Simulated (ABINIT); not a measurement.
# Ca: phonon bands calculation (part 1 of 3)

Ca (Fm-3m, 1 atom in the cell), computed with Kohn-Sham DFT of a periodic cell, PBEsol, PseudoDojo NC SR PBEsol v0.4 stringent, no spin polarisation (ABINIT 10.8.3).

The structure derives from an entry of the Crystallography Open Database.

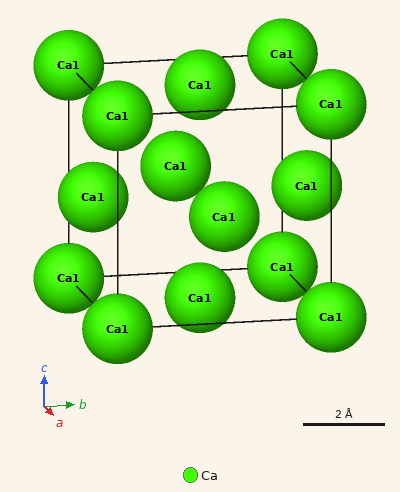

**Figure 1.** The structure as given in the input (spheres-only view of the cell 4 times as large as that of the calculation, set on its symmetry axes, seen slightly off an axis; atoms are numbered from 1 in the order of the input). An atom can appear more than once, as a periodic image.

Input
```
ndtset 4

pp_dirpath "./"
pseudos "Ca.upf"

acell 7.276049272 7.276049272 7.276049272
rprim
     0.0000000000     0.7071067812     0.7071067812
     0.7071067812     0.0000000000     0.7071067812
     0.7071067812     0.7071067812     0.0000000000
ntypat 1
znucl 20
natom 1
typat 1
chkprim 0
chksymtnons 0
tolsym 1.0e-6
xred
            0.0            0.0            0.0

ecut 34.0
ecutsm 0.5

ngkpt 8 8 8
nshiftk 1
shiftk 0.0 0.0 0.0

ixc -116133

nband 13
occopt 3
tsmear 0.2 eV

nstep 80

prteig 0
prtebands 0
prtwf 0
prtden 0
prtpot 0

kptopt1 1
tolvrs1 1.0e-15
prtwf1 1
tolwfr1 1.0e-14
nbdbuf1 4
nline1 6

rfphon2 1
rfatpol2 1 1
rfdir2 1 1 1
getwfk2 1
kptopt2 2
nqpt2 1
qpt2 0.0 0.0 0.0
tolvrs2 1.0e-8

rfphon3 1
rfatpol3 1 1
rfdir3 1 1 1
getwfk3 1
kptopt3 3
nqpt3 1
qpt3 1/2 0.0 0.0
tolvrs3 1.0e-8

rfphon4 1
rfatpol4 1 1
rfdir4 1 1 1
getwfk4 1
kptopt4 3
nqpt4 1
qpt4 1/2 1/2 0.0
tolvrs4 1.0e-8
```

File mrgddb.in
```
merged_DDB
Ca
4
runo_DS1_DDB
runo_DS2_DDB
runo_DS3_DDB
runo_DS4_DDB
```

File anaddb.abi
```
ddb_filepath "merged_DDB"
output_file "anaddb.abo"
outdata_prefix "ana"
asr 1
chneut 0
dipdip 0
dieflag 0
enunit 0
ifcflag 1
brav 1
ngqpt 2 2 2
nqshft 1
q1shft 0.0 0.0 0.0
nqpath 10
ndivsm 6
qpath
     0.0000000000     0.0000000000     0.0000000000
     0.5000000000     0.0000000000     0.5000000000
     0.5000000000     0.2500000000     0.7500000000
     0.3750000000     0.3750000000     0.7500000000
     0.0000000000     0.0000000000     0.0000000000
     0.5000000000     0.5000000000     0.5000000000
     0.6250000000     0.2500000000     0.6250000000
     0.5000000000     0.2500000000     0.7500000000
     0.5000000000     0.5000000000     0.5000000000
     0.3750000000     0.3750000000     0.7500000000
prtdos 2
ng2qpt 20 20 20
dosdeltae 2.0e-5
```

Machine: 4 threads of Arm Neoverse V2, 112 GiB of memory available, shared host.

Command:
```bash
mpirun --bind-to none -np 4 abinit run.abi > log 2>&1
mrgddb < mrgddb.in > mrgddb.log 2>&1
anaddb anaddb.abi > anaddb.log 2>&1
```

Log
```
.Version 10.8.3 of ABINIT
 DATASET    1 : space group Fm -3 m (#225); Bravais cF (face-center cubic)
================================================================================
 Values of the parameters that define the memory need for DATASET  1.
     intxc =       0    ionmov =       0      iscf =       7    lmnmax =       6
     lnmax =       6     mgfft =      40  mpssoang =       3    mqgrid =    3001
     natom =       1  nloc_mem =       1    nspden =       1   nspinor =       1
    nsppol =       1      nsym =      48    n1xccc =    2501    ntypat =       1
    occopt =       3   xclevel =       2
       mpw =        2616          nfft =       64000          nkpt =          29
================================================================================
================================================================================

 DATASET    2 : space group Fm -3 m (#225); Bravais cF (face-center cubic)
================================================================================
 Values of the parameters that define the memory need for DATASET  2 (RF).
     intxc =       0      iscf =       7    lmnmax =       6     lnmax =       6
     mgfft =      40  mpssoang =       3    mqgrid =    3001     natom =       1
  nloc_mem =       1    nspden =       1   nspinor =       1    nsppol =       1
      nsym =      48    n1xccc =    2501    ntypat =       1    occopt =       3
   xclevel =       2
      nfft =       64000          nkpt =         260
================================================================================
================================================================================

 DATASET    3 : space group Fm -3 m (#225); Bravais cF (face-center cubic)
================================================================================
 Values of the parameters that define the memory need for DATASET  3 (RF).
     intxc =       0      iscf =       7    lmnmax =       6     lnmax =       6
     mgfft =      40  mpssoang =       3    mqgrid =    3001     natom =       1
  nloc_mem =       1    nspden =       1   nspinor =       1    nsppol =       1
      nsym =      48    n1xccc =    2501    ntypat =       1    occopt =       3
   xclevel =       2
      nfft =       64000          nkpt =         512
================================================================================
================================================================================

 DATASET    4 : space group Fm -3 m (#225); Bravais cF (face-center cubic)
================================================================================
 Values of the parameters that define the memory need for DATASET  4 (RF).
     intxc =       0      iscf =       7    lmnmax =       6     lnmax =       6
     mgfft =      40  mpssoang =       3    mqgrid =    3001     natom =       1
  nloc_mem =       1    nspden =       1   nspinor =       1    nsppol =       1
      nsym =      48    n1xccc =    2501    ntypat =       1    occopt =       3
   xclevel =       2
      nfft =       64000          nkpt =         512
================================================================================
================================================================================

--------------------------------------------------------------------------------
------------- Echo of variables that govern the present computation ------------
--------------------------------------------------------------------------------
 -outvars: echo values of preprocessed input variables --------
            acell      7.2760492720E+00  7.2760492720E+00  7.2760492720E+00 Bohr
              amu      4.00780000E+01
          chkprim           0
      chksymtnons           0
             ecut      3.40000000E+01 Hartree
           ecutsm      5.00000000E-01 Hartree
           getwfk1          0
           getwfk2          1
           getwfk3          1
           getwfk4          1
                       outvar_i_n : Printing only first  50 k-points.
              ixc     -116133
           jdtset        1    2    3    4
                       outvar_i_n : Printing only first  50 k-points.
           kptopt1          1
           kptopt2          2
           kptopt3          3
           kptopt4          3
         kptrlatt        8    0    0      0    8    0      0    0    8
          kptrlen      5.82083942E+01
            natom           1
            nband1         13
            nband2         13
            nband3         13
            nband4         13
           nbdbuf1          4
           nbdbuf2          2
           nbdbuf3          2
           nbdbuf4          2
           ndtset           4
            ngfft          40      40      40
             nkpt1         29
             nkpt2        260
             nkpt3        512
             nkpt4        512
            nline1          6
            nline2          4
            nline3          4
            nline4          4
             nqpt1          0
             nqpt2          1
             nqpt3          1
             nqpt4          1
            nstep          80
             nsym          48
           ntypat           1
                       prtocc : prtvol=0, do not print more k-points.
                       prtocc : prtvol=0, do not print more k-points.
                       prtocc : prtvol=0, do not print more k-points.
           occopt           3
        optdriver1          0
        optdriver2          1
        optdriver3          1
        optdriver4          1
           prtden           0
        prtebands           0
           prteig           0
            prtwf1          1
            prtwf2          0
            prtwf3          0
            prtwf4          0
              qpt1     0.00000000E+00  0.00000000E+00  0.00000000E+00
              qpt2     0.00000000E+00  0.00000000E+00  0.00000000E+00
              qpt3     5.00000000E-01  0.00000000E+00  0.00000000E+00
              qpt4     5.00000000E-01  5.00000000E-01  0.00000000E+00
           rfphon1          0
           rfphon2          1
           rfphon3          1
           rfphon4          1
            rprim      0.0000000000E+00  7.0710678120E-01  7.0710678120E-01
                       7.0710678120E-01  0.0000000000E+00  7.0710678120E-01
                       7.0710678120E-01  7.0710678120E-01  0.0000000000E+00
          spgroup         225
           tolsym      1.00000000E-06
           tolvrs1     1.00000000E-15
           tolvrs2     1.00000000E-08
           tolvrs3     1.00000000E-08
           tolvrs4     1.00000000E-08
           tolwfr1     1.00000000E-14
           tolwfr2     0.00000000E+00
           tolwfr3     0.00000000E+00
           tolwfr4     0.00000000E+00
           tsmear      7.34986444E-03 Hartree
            typat      1
                       outvars : Printing only first  50 k-points.
            znucl       20.00000

================================================================================

 chkinp: Checking input parameters for consistency, jdtset=   1.

 chkinp: Checking input parameters for consistency, jdtset=   2.

 chkinp: Checking input parameters for consistency, jdtset=   3.

 chkinp: Checking input parameters for consistency, jdtset=   4.

================================================================================
== DATASET  1 ==================================================================

--- !DatasetInfo
iteration_state: {dtset: 1, }
dimensions: {natom: 1, nkpt: 29, mband: 13, nsppol: 1, nspinor: 1, nspden: 1, mpw: 2616, }
cutoff_energies: {ecut:  34.0, pawecutdg:  -1.0, }
electrons: {nelect:   1.00000000E+01, charge:   0.00000000E+00, occopt:   3.00000000E+00, tsmear:   7.34986444E-03, }
meta: {optdriver: 0, ionmov: 0, optcell: 0, iscf: 7, paral_kgb: 0, }
...

 Real(R)+Recip(G) space primitive vectors, cartesian coordinates (Bohr,Bohr^-1):
 R(1)=  0.0000000  5.1449438  5.1449438  G(1)= -0.0971828  0.0971828  0.0971828
 R(2)=  5.1449438  0.0000000  5.1449438  G(2)=  0.0971828 -0.0971828  0.0971828
 R(3)=  5.1449438  5.1449438  0.0000000  G(3)=  0.0971828  0.0971828 -0.0971828
 Unit cell volume ucvol=  2.7237792E+02 bohr^3
 Angles (23,13,12)=  6.00000000E+01  6.00000000E+01  6.00000000E+01 degrees

 getcut: wavevector=  0.0000  0.0000  0.0000  ngfft=  40  40  40
         ecut(hartree)=     34.000   => boxcut(ratio)=   2.09440

--- Pseudopotential description ------------------------------------------------
- pspini: atom type   1  psp file is ./Ca.upf
  20.00000  10.00000  180301                  znucl, zion, pspdat
12 -116133 2 -1 1746                          pspcod,pspxc,lmax,lloc,mmax
     nproj     2     2     2

   1.24610100E+02                                ecore*ucvol(ha*bohr**3)
--------------------------------------------------------------------------------

================================================================================

--- !BeginCycle
iteration_state: {dtset: 1, }
solver: {iscf: 7, nstep: 80, nline: 6, wfoptalg: 0, }
tolerances: {tolwfr: 1.00E-14, tolvrs: 1.00E-15, }
...

     iter   Etot(hartree)      deltaE(h)  residm     vres2
 ETOT  1  -38.636768533594    -3.864E+01 2.571E-02 9.574E-01
 ETOT  2  -38.645606009921    -8.837E-03 1.756E-07 1.992E-01
 ETOT  3  -38.645620175267    -1.417E-05 1.929E-06 1.298E-02
 ETOT  4  -38.645623081395    -2.906E-06 9.764E-08 2.994E-04
 ETOT  5  -38.645623094050    -1.265E-08 9.721E-10 2.274E-05
 ETOT  6  -38.645623096828    -2.778E-09 1.767E-10 6.496E-08
 ETOT  7  -38.645623096831    -3.610E-12 4.951E-13 5.647E-09
 ETOT  8  -38.645623096832    -6.679E-13 5.509E-14 7.961E-11
 ETOT  9  -38.645623096830     1.620E-12 8.922E-15 7.179E-12
 ETOT 10  -38.645623096832    -1.769E-12 9.200E-15 4.405E-13
 ETOT 11  -38.645623096829     2.956E-12 9.339E-15 2.044E-16

 At SCF step   11  max residual=  9.34E-15 < tolwfr=  1.00E-14 AND vres2   =  2.04E-16 < tolvrs=  1.00E-15 =>converged.

 Cartesian components of stress tensor (hartree/bohr^3)
  sigma(1 1)= -6.02603686E-06  sigma(3 2)=  0.00000000E+00
  sigma(2 2)= -6.02603686E-06  sigma(3 1)=  0.00000000E+00
  sigma(3 3)= -6.02603686E-06  sigma(2 1)=  0.00000000E+00

--- !ResultsGS
iteration_state: {dtset: 1, }
comment   : Summary of ground state results
lattice_vectors:
- [  0.0000000,   5.1449438,   5.1449438, ]
- [  5.1449438,   0.0000000,   5.1449438, ]
- [  5.1449438,   5.1449438,   0.0000000, ]
lattice_lengths: [   7.27605,    7.27605,    7.27605, ]
lattice_angles: [ 60.000,  60.000,  60.000, ] # degrees, (23, 13, 12)
lattice_volume:   2.7237792E+02
convergence: {deltae:  2.956E-12, res2:  2.044E-16, residm:  9.339E-15, diffor: null, }
etotal    :  -3.86456231E+01
entropy   :   0.00000000E+00
fermie    :   1.46464147E-01
cartesian_stress_tensor: # hartree/bohr^3
- [ -6.02603686E-06,   0.00000000E+00,   0.00000000E+00, ]
- [  0.00000000E+00,  -6.02603686E-06,   0.00000000E+00, ]
- [  0.00000000E+00,   0.00000000E+00,  -6.02603686E-06, ]
pressure_GPa:   1.7729E-01
xred      :
- [  0.0000E+00,   0.0000E+00,   0.0000E+00, Ca]
cartesian_forces: # hartree/bohr
- [ -0.00000000E+00,  -0.00000000E+00,  -0.00000000E+00, ]
force_length_stats: {min:   0.00000000E+00, max:   0.00000000E+00, mean:   0.00000000E+00, }
...

 Integrated electronic density in atomic spheres:
 ------------------------------------------------
 Atom  Sphere_radius  Integrated_density
    1        2.00000          7.54903781
================================================================================

 ----iterations are completed or convergence reached----

 Mean square residual over all n,k,spin=   20.544E-16; max=  93.386E-16
 reduced coordinates (array xred) for    1 atoms
       0.000000000000      0.000000000000      0.000000000000
 rms dE/dt=  0.0000E+00; max dE/dt=  0.0000E+00; dE/dt below (all hartree)
    1       0.000000000000      0.000000000000      0.000000000000

 cartesian coordinates (angstrom) at end:
    1      0.00000000000000     0.00000000000000     0.00000000000000

 cartesian forces (hartree/bohr) at end:
    1     -0.00000000000000    -0.00000000000000    -0.00000000000000
 frms,max,avg= 0.0000000E+00 0.0000000E+00   0.000E+00  0.000E+00  0.000E+00 h/b

 cartesian forces (eV/Angstrom) at end:
    1     -0.00000000000000    -0.00000000000000    -0.00000000000000
 frms,max,avg= 0.0000000E+00 0.0000000E+00   0.000E+00  0.000E+00  0.000E+00 e/A
 length scales=  7.276049272000  7.276049272000  7.276049272000 bohr
              =  3.850319457538  3.850319457538  3.850319457538 angstroms
 Fermi (or HOMO) energy (hartree) =   0.14646   Average Vxc (hartree)=  -0.29411
 Eigenvalues (hartree) for nkpt=  29  k points:
 kpt#   1, nband= 13, wtk=  0.00195, kpt=  0.0000  0.0000  0.0000 (reduced coord)
  -1.38585   -0.68700   -0.68700   -0.68700   -0.00348    0.23578    0.23578    0.23578
   0.27768    0.27768    0.48882    0.56698    0.56698
      occupation numbers for kpt#   1
   2.00000    2.00000    2.00000    2.00000    2.00000    0.00001    0.00001    0.00001
   0.00000    0.00000    0.00000    0.00000    0.00000
 prteigrs : prtvol=0 or 1, do not print more k-points.

--- !EnergyTerms
iteration_state     : {dtset: 1, }
comment             : Components of total free energy in Hartree
kinetic             :  1.31915590544369E+01
hartree             :  9.74519398357072E+00
xc                  : -7.21850935095740E+00
Ewald energy        : -2.22784848078555E+01
psp_core            :  4.57489729008020E-01
local_psp           : -3.57520230999641E+01
non_local_psp       :  3.21499337125471E+00
internal            : -3.86397811205067E+01
'-kT*entropy'       : -5.84197632256344E-03
total_energy        : -3.86456230968293E+01
total_energy_eV     : -1.05160097680443E+03
band_energy         : -6.70896395241327E+00
...

 Cartesian components of stress tensor (hartree/bohr^3)
  sigma(1 1)= -6.02603686E-06  sigma(3 2)=  0.00000000E+00
  sigma(2 2)= -6.02603686E-06  sigma(3 1)=  0.00000000E+00
  sigma(3 3)= -6.02603686E-06  sigma(2 1)=  0.00000000E+00

-Cartesian components of stress tensor (GPa)         [Pressure=  1.7729E-01 GPa]
- sigma(1 1)= -1.77292125E-01  sigma(3 2)=  0.00000000E+00
- sigma(2 2)= -1.77292125E-01  sigma(3 1)=  0.00000000E+00
- sigma(3 3)= -1.77292125E-01  sigma(2 1)=  0.00000000E+00

================================================================================
== DATASET  2 ==================================================================

--- !DatasetInfo
iteration_state: {dtset: 2, }
dimensions: {natom: 1, nkpt: 260, mband: 13, nsppol: 1, nspinor: 1, nspden: 1, mpw: 2637, }
cutoff_energies: {ecut:  34.0, pawecutdg:  -1.0, }
electrons: {nelect:   1.00000000E+01, charge:   0.00000000E+00, occopt:   3.00000000E+00, tsmear:   7.34986444E-03, }
meta: {optdriver: 1, rfphon: 1, }
...

 mkfilename : getwfk/=0, take file _WFK from output of DATASET   1.
```

Timing: the ABINIT run behind this took 4.3 min of wall time on 4 MPI ranks of Arm Neoverse V2. The machine was shared with other jobs, which can slow a run.
